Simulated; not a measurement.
# LaOF (P4/nmm): the host for defect calculations

Aim: the runs on the perfect crystal LaOF (P4/nmm) that a defect calculation needs first.

Calculated with an electronic-structure code; plane-wave PAW DFT, r2SCAN; single point of the host's primitive cell on a dense mesh, in the first sound run; inputs show where later runs differ.

### Step 1. Set-up

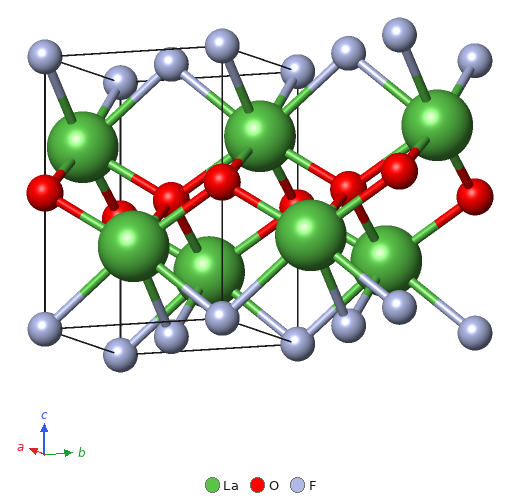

The starting structure, seen from a free direction (lanthanum green, oxygen red, fluorine light blue). 1×2×1 cells are drawn. Some periodic images of atoms are drawn too.

### Step 2. Primitive cell on a dense mesh

A dense mesh gives the host's converged energy, against which the supercell's sampling is tested.

Input file dense/input.yaml:

```yaml
crystal:
  lattice:
    - [4.0768104125, 0.0, 0.0]
    - [0.0, 4.0768104125, 0.0]
    - [0.0, 0.0, 5.8253767652]
  atoms:
    - { symbol: La, position: [0.5, 0.0, 0.715585815] }
    - { symbol: La, position: [0.0, 0.5, 0.284414185] }
    - { symbol: O, position: [0.0, 0.0, 0.5] }
    - { symbol: O, position: [0.5, 0.5, 0.5] }
    - { symbol: F, position: [0.5, 0.5, 0.0] }
    - { symbol: F, position: [0.0, 0.0, 0.0] }
basis:
  ecutwfc: 500
  xc_grid: 2
hamiltonian:
  xc: r2scan
kpoints:
  mp_grid: { grid: [7, 7, 5] }
scf:
  occupations: { method: fermi_dirac, width: 0.01 }
  max_iter: 80
```

On the command line:

```sh
> dft run input.yaml --threads 4 --pin off --max-ram 7536MiB --backend cpu --events-out ev --progress --plain --runs-dir out
```

Numbers of over 12 decimals in the logs are rounded to 6 here.

The program printed:

```text
Engine: dft, x86_64-unknown-linux-gnu
Pseudopotentials: kind: paw
Pseudopotential: La, paw, valence charge 11, recommended cutoff 500 eV (meta_gga), La.paw
Pseudopotential: O, paw, valence charge 6, recommended cutoff 500 eV (meta_gga), O.paw
Pseudopotential: F, paw, valence charge 7, recommended cutoff 500 eV (meta_gga), F.paw
Functional definition: r2SCAN
  parameter k0 = 0.174
  parameter k1 = 0.065
  parameter a1 = 4.9479
  exchange = r2scan_x(k0 = k0, k1 = k1, a1 = a1)
  correlation = r2scan_c
Crystal: 6 atoms, lattice volume = 96.820 Å³
Basis set: ecut = 500 eV, 2477 PW (Γ), exchange–correlation on 60×60×90 points (8 copies of the dense FFT grid, shifted against one another)
Bands: 30, of which v1, the nominal top of the filled ones, is band 24 counted from 1 (23 counted from 0)
Symmetry: 16 space group operations
Space group: P4/nmm (ITA 129), of the structure as read, at distance tolerance 4.6e-5 Å
k-points: 30 of 245
Non-local potential: La, projectors of the file, l = 0: 3, l = 1: 2, l = 2: 2, l = 3: 3
Non-local potential: O, projectors of the file, l = 0: 2, l = 1: 2, l = 2: 1
Non-local potential: F, projectors of the file, l = 0: 2, l = 1: 2, l = 2: 1
PAW form: soft (Blöchl's): semilocal exchange-correlation on the pseudo side does not see the compensation charge
PAW frozen core: La, regenerated for the run's functional (the file was generated under x = pbe(κ = 0.804, μ = 0.219515), c = pbe(β = 0.066725))
PAW frozen core: O, regenerated for the run's functional (the file was generated under x = pbe(κ = 0.804, μ = 0.219515), c = pbe(β = 0.066725))
PAW frozen core: F, regenerated for the run's functional (the file was generated under x = pbe(κ = 0.804, μ = 0.219515), c = pbe(β = 0.066725))
PAW one-centre angular grid: La, 974 points (default); XC on 160 Gauss nodes
PAW one-centre angular grid: O, 302 points (default); XC on 160 Gauss nodes
PAW one-centre angular grid: F, 302 points (default); XC on 160 Gauss nodes
Initial density: superposition of atomic densities (neutral atoms: chi_scale 0, normalization atom), corrected by the library's trained network
Initial wavefunctions: pseudopotential atomic-orbital guess
Functional: x = r2scan, c = r2scan; τ floored in thin density (d = 2e-4 eV/Å³)
SCF iter   1: F=—  HF=-15299.849441 eV  |F-HF|=—  |Δ(HF+E_count)|=         —  Δρ=1.27e-2  dr2=1.93e-1  dr2_τ=2.06e-1  ethr=1.77e-3  ⟨swp⟩=7.7  Hψ=4463  notcnv=0
preconditioner: auto → Resta (q_TF=auto, 2.427 Å⁻¹)  ε∞=3.8  [insulator: Δε(μ)=5.405 eV  Ē_g=14.834 eV  σ=0.010 eV  W_gap=1.00  n_scr=20 (ndim 8)  ℏωp=25.0 eV  f_vac=0.077  D(μ)=0.00/eV (n_scr^D=0)  ε∞_Penn≈3.8]
SCF iter   2: F=—  HF=-15299.983853 eV  |F-HF|=—  |Δ(HF+E_count)|=   1.34e-1  Δρ=5.67e-3  dr2=1.59e-2  dr2_τ=5.39e-3  ethr=4.02e-4  ⟨swp⟩=4.7  Hψ=2140  notcnv=0  defer=47
SCF iter   3: F=—  HF=-15299.980735 eV  |F-HF|=—  |Δ(HF+E_count)|=   3.12e-3  Δρ=2.13e-3  dr2=3.38e-3  dr2_τ=3.47e-4  ethr=3.32e-5  ⟨swp⟩=5.0  Hψ=1942  notcnv=0  defer=17
automatic band count: iteration 3 solves 29 bands in place of 30: the levels show a gap, and the empty bands left out lie too high to hold charge; the band table lists the bands solved (type scf.n_extra_bands for more)
SCF iter   4: F=—  HF=-15299.980169 eV  |F-HF|=—  |Δ(HF+E_count)|=   5.66e-4  Δρ=5.78e-4  dr2=2.03e-4  dr2_τ=3.68e-5  ethr=7.05e-6  ⟨swp⟩=5.3  Hψ=2035  notcnv=0  defer=17
SCF iter   5: F=—  HF=-15299.980199 eV  |F-HF|=—  |Δ(HF+E_count)|=   3.02e-5  Δρ=2.88e-4  dr2=4.97e-5  dr2_τ=6.70e-6  ethr=4.23e-7  ⟨swp⟩=2.5  Hψ=1620  notcnv=0  defer=17
SCF iter   6: F=—  HF=-15299.980198 eV  |F-HF|=—  |Δ(HF+E_count)|=   9.06e-7  Δρ=5.79e-5  dr2=2.88e-6  dr2_τ=2.33e-7  ethr=1.04e-7  ⟨swp⟩=2.0  Hψ=1657  notcnv=0  defer=17
SCF iter   7: F=—  HF=-15299.980199 eV  |F-HF|=—  |Δ(HF+E_count)|=   1.01e-6  Δρ=4.11e-5  dr2=1.73e-6  dr2_τ=9.86e-8  ethr=6.00e-9  ⟨swp⟩=2.0  Hψ=1571  notcnv=0  defer=17
SCF iter   8: F=—  HF=-15299.980199 eV  |F-HF|=—  |Δ(HF+E_count)|=   2.73e-7  Δρ=1.46e-5  dr2=2.16e-7  dr2_τ=4.35e-9  ethr=3.61e-9  ⟨swp⟩=2.6  Hψ=1353  notcnv=0  defer=17
SCF iter   9: F=-15299.980199 eV  HF=-15299.980199 eV  |F-HF|=3.76e-9  |Δ(HF+E_count)|=   4.29e-8  Δρ=2.45e-6  dr2=5.25e-9  dr2_τ=1.91e-10  ethr=2.08e-10  ⟨swp⟩=3.0  Hψ=2173  notcnv=0
SCF 1 converged in 9 iterations: F = -15299.980199 eV  dr2 = 5.25e-9
  greatest PAW one-centre occupation: 0.968 electrons in one spin orbital (limit 2), on the La atom at site 1 (counted from 0), in its partial waves of l = 0
SCF converged after 9 iterations
Free energy (F): -15299.980199 eV
Harris-Foulkes:  -15299.980199 eV  (|F-HF|=3.76e-9)
Internal energy: -15299.980199 eV  (E = F + TS)
E sigma→0 (E₀):  -15299.980199 eV
Fermi energy:    10.298586 eV
--- Per-component energies (eV) ---
  E_band       = -128.166738
  E_kinetic    = 1155.921192
  E_local      = -2477.477236  (includes V_loc(G=0)·N_el)
  E_nonlocal   = 429.598815
  E_hartree    = 913.137287
  E_xc         = -573.637360
  E_vxc        = -770.304772  (∫ρ·V_xc dr)
  E_paw        = -11602.107827  (= ΣΔE_a)
  E_vpaw       = -339.523199  (= ΣTr[D̂ρ^β])
  E_aug_tail   = 0.003919  (compensation charges beyond the density's cutoff)
  E_vtau       = 47.336554  (kinetic-family band-sum trace: ∫τ·v_τ [+ j·A + Jᵃ·Aᵃ] dr)
  E_ewald      = -3145.429349
  E_core_change = 0.010360  (= ΣΔE_core)
  E_smearing   = -0.000000  (= −TS)
  E_closure    = 0.000000  (closes the sum)
  Σ components = -15299.980199   (vs F -15299.980199, Δ=0.00e0)
```

The job ended after 3.7 s (4 threads of AMD EPYC 7R43, shared host; peak memory 0.52 GiB).

### Step 3. Self-consistent run

This step: plane-wave PAW DFT, r2SCAN; single point of the defect-free supercell, a test of its k-points.

System of this step: LaOF (P4/nmm). The cell holds 48 atoms: 16 La, 16 O and 16 F. Its edges and angles: a = 8.154 Å, b = 8.154 Å, c = 11.651 Å, α = 90.0°, β = 90.0°, γ = 90.0°.

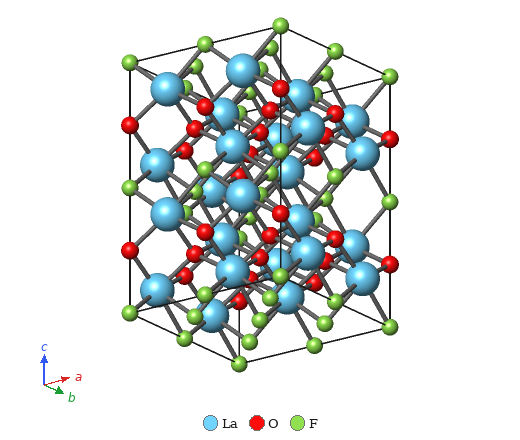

The cell of this step (lanthanum blue, oxygen red, fluorine green). Some periodic images of atoms are drawn too.

Input file pristine.sampling/input.yaml:

```yaml
crystal:
  lattice:
    - [8.1536208249, 0.0, 0.0]
    - [0.0, 8.1536208249, 0.0]
    - [0.0, 0.0, 11.6507535303]
  atoms:
    - { symbol: La, position: [0.25, 0.0, 0.3577929075] }
    - { symbol: La, position: [0.0, 0.25, 0.1422070925] }
    - { symbol: O, position: [0.0, 0.0, 0.25] }
    - { symbol: O, position: [0.25, 0.25, 0.25] }
    - { symbol: F, position: [0.25, 0.25, 0.0] }
    - { symbol: F, position: [0.0, 0.0, 0.0] }
    - { symbol: La, position: [0.25, 0.0, 0.8577929075] }
    - { symbol: La, position: [0.0, 0.25, 0.6422070925] }
    - { symbol: O, position: [0.0, 0.0, 0.75] }
    - { symbol: O, position: [0.25, 0.25, 0.75] }
    - { symbol: F, position: [0.25, 0.25, 0.5] }
    - { symbol: F, position: [0.0, 0.0, 0.5] }
    - { symbol: La, position: [0.25, 0.5, 0.3577929075] }
    - { symbol: La, position: [0.0, 0.75, 0.1422070925] }
    - { symbol: O, position: [0.0, 0.5, 0.25] }
    - { symbol: O, position: [0.25, 0.75, 0.25] }
    - { symbol: F, position: [0.25, 0.75, 0.0] }
    - { symbol: F, position: [0.0, 0.5, 0.0] }
    - { symbol: La, position: [0.25, 0.5, 0.8577929075] }
    - { symbol: La, position: [0.0, 0.75, 0.6422070925] }
    - { symbol: O, position: [0.0, 0.5, 0.75] }
    - { symbol: O, position: [0.25, 0.75, 0.75] }
    - { symbol: F, position: [0.25, 0.75, 0.5] }
    - { symbol: F, position: [0.0, 0.5, 0.5] }
    - { symbol: La, position: [0.75, 0.0, 0.3577929075] }
    - { symbol: La, position: [0.5, 0.25, 0.1422070925] }
    - { symbol: O, position: [0.5, 0.0, 0.25] }
    - { symbol: O, position: [0.75, 0.25, 0.25] }
    - { symbol: F, position: [0.75, 0.25, 0.0] }
    - { symbol: F, position: [0.5, 0.0, 0.0] }
    - { symbol: La, position: [0.75, 0.0, 0.8577929075] }
    - { symbol: La, position: [0.5, 0.25, 0.6422070925] }
    - { symbol: O, position: [0.5, 0.0, 0.75] }
    - { symbol: O, position: [0.75, 0.25, 0.75] }
    - { symbol: F, position: [0.75, 0.25, 0.5] }
    - { symbol: F, position: [0.5, 0.0, 0.5] }
    - { symbol: La, position: [0.75, 0.5, 0.3577929075] }
    - { symbol: La, position: [0.5, 0.75, 0.1422070925] }
    - { symbol: O, position: [0.5, 0.5, 0.25] }
    - { symbol: O, position: [0.75, 0.75, 0.25] }
    - { symbol: F, position: [0.75, 0.75, 0.0] }
    - { symbol: F, position: [0.5, 0.5, 0.0] }
    - { symbol: La, position: [0.75, 0.5, 0.8577929075] }
    - { symbol: La, position: [0.5, 0.75, 0.6422070925] }
    - { symbol: O, position: [0.5, 0.5, 0.75] }
    - { symbol: O, position: [0.75, 0.75, 0.75] }
    - { symbol: F, position: [0.75, 0.75, 0.5] }
    - { symbol: F, position: [0.5, 0.5, 0.5] }
basis:
  ecutwfc: 500
  xc_grid: 2
hamiltonian:
  xc: r2scan
kpoints:
  mp_grid: { grid: [1, 1, 1] }
scf:
  occupations: { method: fermi_dirac, width: 0.01 }
  max_iter: 80
```

The program printed:

```text
[...]
Crystal: 48 atoms, lattice volume = 774.560 Å³
Basis set: ecut = 500 eV, 19643 PW (Γ), exchange–correlation on 120×120×180 points (8 copies of the dense FFT grid, shifted against one another)
Bands: 240, of which v1, the nominal top of the filled ones, is band 192 counted from 1 (191 counted from 0)
Symmetry: 128 space group operations
[...]
k-points: 1
[...]
SCF iter   1: F=—  HF=-122397.541561 eV  |F-HF|=—  |Δ(HF+E_count)|=         —  Δρ=1.38e-2  dr2=1.85e0  dr2_τ=1.75e0  ethr=1.77e-3  ⟨swp⟩=7.0  Hψ=996  notcnv=0  defer=10
[...]
SCF iter   9: F=-122398.545390 eV  HF=-122398.545390 eV  |F-HF|=1.62e-8  |Δ(HF+E_count)|=   1.65e-7  Δρ=1.87e-6  dr2=2.14e-8  dr2_τ=8.03e-10  ethr=2.02e-10  ⟨swp⟩=3.0  Hψ=450  notcnv=0
SCF 1 converged in 9 iterations: F = -122398.545390 eV  dr2 = 2.14e-8
[...]
SCF converged after 9 iterations
Free energy (F): -122398.545390 eV
[...]
Internal energy: -122398.545390 eV  (E = F + TS)
E sigma→0 (E₀):  -122398.545390 eV
Fermi energy:    10.225829 eV
[...]
```

The job ended after 7.7 s (4 threads; peak memory 1.3 GiB; 28 s of CPU time).

Numbers from this step:

* energy over dense mesh: 0.02700 eV/atom

### Step 4. Defect free supercell relaxed from its symmetric sites

This cell, the one that will hold the defects, is built from the relaxed host. Its coarser k-points can move the atoms a little, so it is relaxed from the symmetric sites, as the reference for the test of stability.

This step: plane-wave PAW DFT, r2SCAN; relaxation of the defect-free supercell from its symmetric sites.

pristine.symmetric/input.yaml, as its differences from pristine.sampling/input.yaml of step 3:

```diff
@@ -64 +64,12 @@
   max_iter: 80
+output:
+  forces: true
+relax:
+  f_tol: 0.01
+  max_steps: 60
+  escape_saddle: false
+checkpoint:
+  write: "../pristine.symmetric.run"
+  compress: false
+  write_wavefunctions: false
+  write_every: 100000
```

The program printed:

```text
[... repeated set-up lines and file paths are left out, and long positions are rounded to six places ...]
[...]
Crystal: 48 atoms, lattice volume = 774.560 Å³
Basis set: ecut = 500 eV, 19643 PW (Γ), exchange–correlation on 120×120×180 points (8 copies of the dense FFT grid, shifted against one another)
Bands: 240, of which v1, the nominal top of the filled ones, is band 192 counted from 1 (191 counted from 0)
Symmetry: 128 space group operations
[...]
k-points: 1
[...]
SCF iter   1: F=—  HF=-122397.541561 eV  |F-HF|=—  |Δ(HF+E_count)|=         —  Δρ=1.38e-2  dr2=1.85e0  dr2_τ=1.75e0  ethr=1.77e-3  ⟨swp⟩=7.0  Hψ=996  notcnv=0  defer=10
[...]
SCF iter   8: F=-122398.545389 eV  HF=-122398.545390 eV  |F-HF|=6.76e-7  |Δ(HF+E_count)|=   1.28e-6  Δρ=1.10e-5  dr2=8.61e-7  dr2_τ=2.47e-8  ethr=6.51e-10  ⟨swp⟩=3.0  Hψ=712  notcnv=0
SCF 1 converged in 8 iterations: F = -122398.545389 eV  dr2 = 8.61e-7
[...]
relax step   1: F+E_penalty+E_count = -122398.54538914 eV  Δ(F+E_penalty+E_count) = +0.000e0 eV  max|allowed force component| = 4.474e-2 eV/Å  Δτ_max = 0.0000 Å  (8 SCF iters, dr2 threshold 2.50e-6 eV, accepted)
[... the SCF cycles and remarks between the steps are left out from here to the last step ...]
relax step   2: F+E_penalty+E_count = -122398.54211223 eV  Δ(F+E_penalty+E_count) = +3.277e-3 eV  max|allowed force component| = 1.100e-1 eV/Å  Δτ_max = 0.0063 Å  (6 SCF iters, dr2 threshold 1.25e-7 eV, rejected (line search))
SCF iter   1: F=—  HF=-122398.543341 eV  |F-HF|=—  |Δ(HF+E_count)|=         —  Δρ=4.70e-4  dr2=1.50e-3  dr2_τ=1.42e-3  ethr=3.90e-6  ⟨swp⟩=4.0  Hψ=430  notcnv=0  defer=26
[...]
SCF iter   6: F=-122398.546035 eV  HF=-122398.546035 eV  |F-HF|=2.28e-8  |Δ(HF+E_count)|=   3.58e-8  Δρ=2.97e-6  dr2=3.94e-8  dr2_τ=4.12e-9  ethr=2.60e-11  ⟨swp⟩=4.0  Hψ=802  notcnv=0
SCF 3 converged in 6 iterations: F = -122398.546035 eV  dr2 = 3.94e-8
relax step   3: F+E_penalty+E_count = -122398.54603488 eV  Δ(F+E_penalty+E_count) = -6.457e-4 eV  max|allowed force component| = 1.997e-6 eV/Å  Δτ_max = 0.0018 Å  (6 SCF iters, accepted)
iter 1 solved again at ethr=1.02e-11 eV; its pass at ethr=3.10e-3 eV (dr2=3.94e-8 eV) is discarded
[...]
SCF iter   2: F=-122398.546035 eV  HF=-122398.546035 eV  |F-HF|=2.53e-9  |Δ(HF+E_count)|=   5.49e-9  Δρ=6.30e-7  dr2=2.53e-9  dr2_τ=7.42e-10  ethr=1.02e-11  ⟨swp⟩=4.0  Hψ=732  notcnv=0
SCF 4 converged in 2 iterations: F = -122398.546035 eV  dr2 = 2.53e-9
SCF converged after 2 iterations
Free energy (F): -122398.546035 eV
[...]
Internal energy: -122398.546035 eV  (E = F + TS)
E sigma→0 (E₀):  -122398.546035 eV
Fermi energy:    10.232453 eV
[...]
--- Relaxed structure (3 steps of the walk, 2 accepted, 0 SCFs on fresh bases) ---
  F+E_penalty+E_count = -122398.54603488 eV   max|allowed force component| = 1.997e-6 eV/Å
  atoms:
    - { symbol: La, position: [0.25, 0, 0.357948] }
    - { symbol: La, position: [0, 0.25, 0.142052] }
    - { symbol: O, position: [0, 0, 0.25] }
    - { symbol: O, position: [0.25, 0.25, 0.25] }
    - { symbol: F, position: [0.25, 0.25, 0] }
    - { symbol: F, position: [0, 0, 0] }
    - { symbol: La, position: [0.25, 0, 0.857948] }
    - { symbol: La, position: [0, 0.25, 0.642052] }
    - { symbol: O, position: [0, 0, 0.750000] }
    - { symbol: O, position: [0.25, 0.25, 0.750000] }
    - { symbol: F, position: [0.25, 0.25, 0.5] }
    - { symbol: F, position: [0, 0, 0.5] }
    - { symbol: La, position: [0.25, 0.5, 0.357948] }
    - { symbol: La, position: [0, 0.750000, 0.142052] }
    - { symbol: O, position: [0, 0.5, 0.25] }
    - { symbol: O, position: [0.25, 0.750000, 0.25] }
    - { symbol: F, position: [0.25, 0.750000, 0] }
    - { symbol: F, position: [0, 0.5, 0] }
    - { symbol: La, position: [0.25, 0.5, 0.857948] }
    - { symbol: La, position: [0, 0.750000, 0.642052] }
    - { symbol: O, position: [0, 0.5, 0.750000] }
    - { symbol: O, position: [0.25, 0.750000, 0.750000] }
    - { symbol: F, position: [0.25, 0.750000, 0.5] }
    - { symbol: F, position: [0, 0.5, 0.5] }
    - { symbol: La, position: [0.750000, 0, 0.357948] }
    - { symbol: La, position: [0.5, 0.25, 0.142052] }
    - { symbol: O, position: [0.5, 0, 0.25] }
    - { symbol: O, position: [0.750000, 0.25, 0.25] }
    - { symbol: F, position: [0.750000, 0.25, 0] }
    - { symbol: F, position: [0.5, 0, 0] }
    - { symbol: La, position: [0.750000, 0, 0.857948] }
    - { symbol: La, position: [0.5, 0.25, 0.642052] }
    - { symbol: O, position: [0.5, 0, 0.750000] }
    - { symbol: O, position: [0.750000, 0.25, 0.750000] }
    - { symbol: F, position: [0.750000, 0.25, 0.5] }
    - { symbol: F, position: [0.5, 0, 0.5] }
    - { symbol: La, position: [0.750000, 0.5, 0.357948] }
    - { symbol: La, position: [0.5, 0.750000, 0.142052] }
    - { symbol: O, position: [0.5, 0.5, 0.25] }
    - { symbol: O, position: [0.750000, 0.750000, 0.25] }
    - { symbol: F, position: [0.750000, 0.750000, 0] }
    - { symbol: F, position: [0.5, 0.5, 0] }
    - { symbol: La, position: [0.750000, 0.5, 0.857948] }
    - { symbol: La, position: [0.5, 0.750000, 0.642052] }
    - { symbol: O, position: [0.5, 0.5, 0.750000] }
    - { symbol: O, position: [0.750000, 0.750000, 0.750000] }
    - { symbol: F, position: [0.750000, 0.750000, 0.5] }
    - { symbol: F, position: [0.5, 0.5, 0.5] }
```

Wall time 32 s (4 threads); peak memory 1.3 GiB; 1.9 min of CPU time.

Hardly anything moved in the relaxation; the energy changed by under 0.2 meV an atom.

[end of part 1 of 2]

[Logs are printed without paths, hosts, clocks, repeated set-up lines and the standing remarks that a program may print on its own settings, such as how far it seeks lower states.]

[Hosts, paths, dates, database ids (printed as entryN), source tags and the programs' standing remarks are cut or masked in the printed files.]

[Runs of the host that timed out are not shown.]

[For some hosts the program warned that the k-mesh of the response run may be too coarse for force constants and the static dielectric constant; such warnings are not always shown.]
